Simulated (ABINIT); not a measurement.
## A GW chain in ABINIT: Be2C (Fm-3m)

How does a plane-wave GW calculation on Be2C (Fm-3m) run from the first input to the gap?

Main program and level: ABINIT 10.8.3; PBE and many-body steps on it, plane waves.

The database entry behind the starting cell differs from later determinations by our own check (0.1 to 0.3 % short, probably kX units), so it need not match the best structure at ambient conditions.

## (1) Starting point

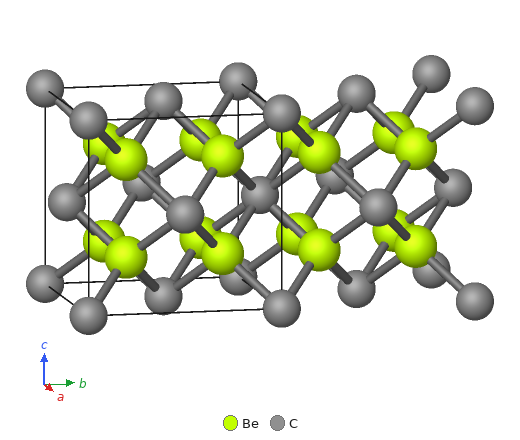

Start, viewed slightly off an axis; beryllium green, carbon grey. 1×2×1 cells are drawn. This picture shows the conventional cell, with its axes. Some periodic images of atoms are drawn too.

The cell and positions come from the Crystallography Open Database and are kept as given unless a step says otherwise.

## (2) Ground state

This step: ABINIT 10.8.3; DFT, PBE, plane waves, norm-conserving pseudopotentials.

The ground-state density comes first.

Input file run.abi:

```
acell 3*1.0 Angstrom
rprim 
  -0.000000000000 2.165000000000 2.165000000000
  2.165000000000 -0.000000000000 2.165000000000
  2.165000000000 2.165000000000 -0.000000000000
ntypat 2
znucl 4 6
natom 3
typat 1 1 2
xred 
  0.250000000000 0.250000000000 0.250000000000
  0.750000000000 0.750000000000 0.750000000000
  0.000000000000 0.000000000000 0.000000000000
pp_dirpath "pseudos"
pseudos "Be.upf, C.upf"
ecut 38
ngkpt 8 8 8
nshiftk 1
shiftk 0 0 0
kptopt 1
chksymbreak 0
nband 11
occopt 1
tolvrs 1e-10
nstep 60
prtwf 0
optforces 0
optstress 0
indata_prefix "in"
outdata_prefix "out"
tmpdata_prefix "tmp"
```

Started as:

```sh
> OMP_NUM_THREADS=1 mpirun -n 4 abinit run.abi > log
```

Numbers of over 12 decimals in the logs are rounded to 6 here.

The log of the run:

```text
.Version 10.8.3 of ABINIT. v10.8.2 released Aug 2026.

 Symmetries : space group Fm -3 m (#225); Bravais cF (face-center cubic)
================================================================================
 Values of the parameters that define the memory need of the present run
     intxc =       0    ionmov =       0      iscf =       7    lmnmax =       4
     lnmax =       4     mgfft =      36  mpssoang =       2    mqgrid =    3001
     natom =       3  nloc_mem =       1    nspden =       1   nspinor =       1
    nsppol =       1      nsym =      48    n1xccc =    2501    ntypat =       2
    occopt =       1   xclevel =       2
-    mband =          11        mffmem =           1         mkmem =           8
       mpw =        1543          nfft =       46656          nkpt =          29
================================================================================
  Rough estimation (10% accuracy) of disk space for files :
================================================================================

--------------------------------------------------------------------------------
------------- Echo of variables that govern the present computation ------------
--------------------------------------------------------------------------------
 -outvars: echo values of preprocessed input variables --------
            acell      1.8897261259E+00  1.8897261259E+00  1.8897261259E+00 Bohr

      chksymbreak           0
             ecut      3.80000000E+01 Hartree
-          fftalg         312

              ixc     -101130
              kpt      0.00000000E+00  0.00000000E+00  0.00000000E+00
                       1.25000000E-01  0.00000000E+00  0.00000000E+00
                       2.50000000E-01  0.00000000E+00  0.00000000E+00
                       3.75000000E-01  0.00000000E+00  0.00000000E+00
                       5.00000000E-01  0.00000000E+00  0.00000000E+00
                       1.25000000E-01  1.25000000E-01  0.00000000E+00
                       2.50000000E-01  1.25000000E-01  0.00000000E+00
                       3.75000000E-01  1.25000000E-01  0.00000000E+00
                       5.00000000E-01  1.25000000E-01  0.00000000E+00
   [... 18 further rows ...]
                      -3.75000000E-01  5.00000000E-01  1.25000000E-01
                      -2.50000000E-01  5.00000000E-01  2.50000000E-01
         kptrlatt        8    0    0      0    8    0      0    0    8
          kptrlen      4.62872898E+01
P           mkmem           8
            natom           3
            nband          11
            ngfft          36      36      36
             nkpt          29
            nstep          60
             nsym          48
           ntypat           2
              occ      2.000000  2.000000  2.000000  2.000000  2.000000  2.000000
                       0.000000  0.000000  0.000000  0.000000  0.000000
        optforces           0
        optstress           0
            prtwf           0
            rprim     -0.0000000000E+00  2.1650000000E+00  2.1650000000E+00
[...]
spgroup         225

           tolvrs      1.00000000E-10

             xred      2.5000000000E-01  2.5000000000E-01  2.5000000000E-01
[...]
znucl        4.00000    6.00000

================================================================================

 chkinp: Checking input parameters for consistency.

================================================================================
== DATASET  1 ==================================================================
-   mpi_nproc: 4, omp_nthreads: 1 (-1 if OMP is not activated)

--- !DatasetInfo
iteration_state: {dtset: 1, }
dimensions: {natom: 3, nkpt: 29, mband: 11, nsppol: 1, nspinor: 1, nspden: 1, mpw: 1543, }
cutoff_energies: {ecut:  38.0, pawecutdg:  -1.0, }
electrons: {nelect:   1.20000000E+01, charge:   0.00000000E+00, occopt:   1.00000000E+00, tsmear:   1.00000000E-02, }

 Real(R)+Recip(G) space primitive vectors, cartesian coordinates (Bohr,Bohr^-1):
 R(1)=  0.0000000  4.0912571  4.0912571  G(1)= -0.1222118  0.1222118  0.1222118
 R(2)=  4.0912571  0.0000000  4.0912571  G(2)=  0.1222118 -0.1222118  0.1222118
 R(3)=  4.0912571  4.0912571  0.0000000  G(3)=  0.1222118  0.1222118 -0.1222118
 Unit cell volume ucvol=  1.3696207E+02 bohr^3
 Angles (23,13,12)=  6.00000000E+01  6.00000000E+01  6.00000000E+01 degrees

 getcut: wavevector=  0.0000  0.0000  0.0000  ngfft=  36  36  36
         ecut(hartree)=     38.000   => boxcut(ratio)=   2.24220

 getcut : COMMENT -
  Note that boxcut > 2.2 ; recall that boxcut=Gcut(box)/Gcut(sphere) = 2
  is sufficient for exact treatment of convolution.
  Such a large boxcut is a waste : you could raise ecut
  e.g. ecut=   47.760760 Hartrees makes boxcut=2

--- Pseudopotential description ------------------------------------------------
- Be Generated using ONCVPSP code by D. R. Hamann
-  4.00000   4.00000  171031                  znucl, zion, pspdat
12 -101130 1 -1 1358                          pspcod,pspxc,lmax,lloc,mmax
     nproj     2     2
  pspatm : epsatm=    3.09777737
         --- l  ekb(1:nproj) -->
[...]
pspatm: atomic psp has been read  and splines computed

- C Generated using ONCVPSP code by D. R. Hamann
-  6.00000   4.00000  171031                  znucl, zion, pspdat
12 -101130 1 -1 1248                          pspcod,pspxc,lmax,lloc,mmax
     nproj     2     2
  pspatm : epsatm=    4.31346680
         --- l  ekb(1:nproj) -->
[...]
pspatm: atomic psp has been read  and splines computed

   1.26108258E+02                                ecore*ucvol(ha*bohr**3)
--------------------------------------------------------------------------------

_setup2: Arith. and geom. avg. npw (full set) are    1532.420    1532.402

================================================================================

--- !BeginCycle
iteration_state: {dtset: 1, }
solver: {iscf: 7, nstep: 60, nline: 4, wfoptalg: 0, }
tolerances: {tolvrs: 1.00E-10, }

     iter   Etot(hartree)      deltaE(h)  residm     vres2
 ETOT  1  -33.876327774370    -3.388E+01 1.415E-01 2.865E+02
 ETOT  2  -33.937921839514    -6.159E-02 3.205E-03 1.188E+02
 ETOT  3  -33.958810417931    -2.089E-02 2.752E-02 2.634E-01
 ETOT  4  -33.958859486374    -4.907E-05 1.546E-03 5.140E-03
 ETOT  5  -33.958859744607    -2.582E-07 5.796E-04 1.305E-04
 ETOT  6  -33.958859755114    -1.051E-08 1.151E-03 9.206E-07
 ETOT  7  -33.958859755225    -1.108E-10 1.842E-04 3.145E-08
 ETOT  8  -33.958859755230    -4.960E-12 4.699E-04 2.212E-10
 ETOT  9  -33.958859755229     4.263E-13 5.593E-05 4.791E-13

 At SCF step    9       vres2   =  4.79E-13 < tolvrs=  1.00E-10 =>converged.

--- !ResultsGS
iteration_state: {dtset: 1, }
comment   : Summary of ground state results
lattice_vectors:
- [ -0.0000000,   4.0912571,   4.0912571, ]
- [  4.0912571,  -0.0000000,   4.0912571, ]
- [  4.0912571,   4.0912571,  -0.0000000, ]
lattice_lengths: [   5.78591,    5.78591,    5.78591, ]
lattice_angles: [ 60.000,  60.000,  60.000, ] # degrees, (23, 13, 12)
lattice_volume:   1.3696207E+02
convergence: {deltae:  4.263E-13, res2:  4.791E-13, residm:  5.593E-05, diffor:  0.000E+00, }
etotal    :  -3.39588598E+01
entropy   :   0.00000000E+00
fermie    :   2.94541807E-01
cartesian_stress_tensor: null
pressure_GPa: null
xred      :
- [  2.5000E-01,   2.5000E-01,   2.5000E-01, Be]
- [  7.5000E-01,   7.5000E-01,   7.5000E-01, Be]
- [  0.0000E+00,   0.0000E+00,   0.0000E+00,  C]
cartesian_forces: null
force_length_stats: {min: null, max: null, mean: null, }

 Integrated electronic density in atomic spheres:
 ------------------------------------------------
 Atom  Sphere_radius  Integrated_density
[...]
3        2.00000          4.16436411
================================================================================

 ----iterations are completed or convergence reached----

 Mean square residual over all n,k,spin=   21.774E-08; max=  55.930E-06
 reduced coordinates (array xred) for    3 atoms
       0.250000000000      0.250000000000      0.250000000000
       0.750000000000      0.750000000000      0.750000000000
       0.000000000000      0.000000000000      0.000000000000
 rms dE/dt=  0.0000E+00; max dE/dt=  0.0000E+00; dE/dt below (all hartree)
    1       0.000000000000      0.000000000000      0.000000000000
    2       0.000000000000      0.000000000000      0.000000000000
    3       0.000000000000      0.000000000000      0.000000000000

 cartesian coordinates (angstrom) at end:
    1      1.082500     1.082500     1.082500
    2      3.247500     3.247500     3.247500
    3      0.000000     0.000000     0.000000
 length scales=  1.889726125908  1.889726125908  1.889726125908 bohr
              =  1.000000000000  1.000000000000  1.000000000000 angstroms
 prteigrs : about to open file out_EIG
 Fermi (or HOMO) energy (hartree) =   0.29454   Average Vxc (hartree)=  -0.43701
 Eigenvalues (hartree) for nkpt=  29  k points:
 kpt#   1, nband= 11, wtk=  0.00195, kpt=  0.0000  0.0000  0.0000 (reduced coord)
  -3.36647   -3.36509   -0.25755    0.29454    0.29454    0.29454    0.44785    0.44785
   0.44785    0.54267    0.77960
 prteigrs : prtvol=0 or 1, do not print more k-points.

--- !EnergyTerms
iteration_state     : {dtset: 1, }
comment             : Components of total free energy in Hartree
kinetic             :  2.17259449550185E+01
hartree             :  4.81700641308822E+00
xc                  : -7.11266703448483E+00
Ewald energy        : -1.87148307518266E+01
psp_core            :  9.20753181585837E-01
local_psp           : -1.75604525481345E+01
non_local_psp       : -1.80346139704760E+01
total_energy        : -3.39588597552294E+01
total_energy_eV     : -9.24067649272648E+02
band_energy         : -1.29967872574003E+01

== END DATASET(S) ==============================================================
================================================================================

 -outvars: echo values of variables after computation  --------
           etotal     -3.3958859755E+01
            nband          11
             nkpt          29
          spgroup         225
 [... the other variables as echoed above ...]

 Calculation completed.
```

It took 6.9 s on 4 MPI ranks of Intel Xeon Platinum 8488C (Sapphire Rapids), shared host; peak memory 0.31 GiB; 27 s of CPU time.

Numbers from this step:

```yaml
total_energy: -924.0676 eV
gap: 1.174 eV
k_of_the_valence_top: 0, 0, 0
k_of_the_conduction_bottom: 0.5, 0.5, 0
least_direct_gap: 4.172 eV
```

The gap is indirect, with the least direct gap 3.00 eV higher.

(Continued in part 2 of 3.)

[Paths, hosts, dates, memory and timing lines, banners, echoed tables and standing remarks are left out of the program output.]

[Logs are printed without paths, hosts, clocks, repeated set-up lines and the standing remarks that a program may print on its own settings, such as how far it seeks lower states.]

[Runs of the session that timed out or met a known fault of the program may be left out.]

[Hosts, paths, dates, database ids (printed as entryN), source tags and the programs' standing remarks are cut or masked in the printed files.]

[G0W0 gaps are taken among the corrected bands and points alone; a level outside them can change the order at an edge.]

[Where the unnamed code stands beside ABINIT at settings called matched, ABINIT's density can come from a denser mesh and the files from another edition; pairs whose starting gaps differed by over 0.03 eV were left out, so agreement reads better than it is.]
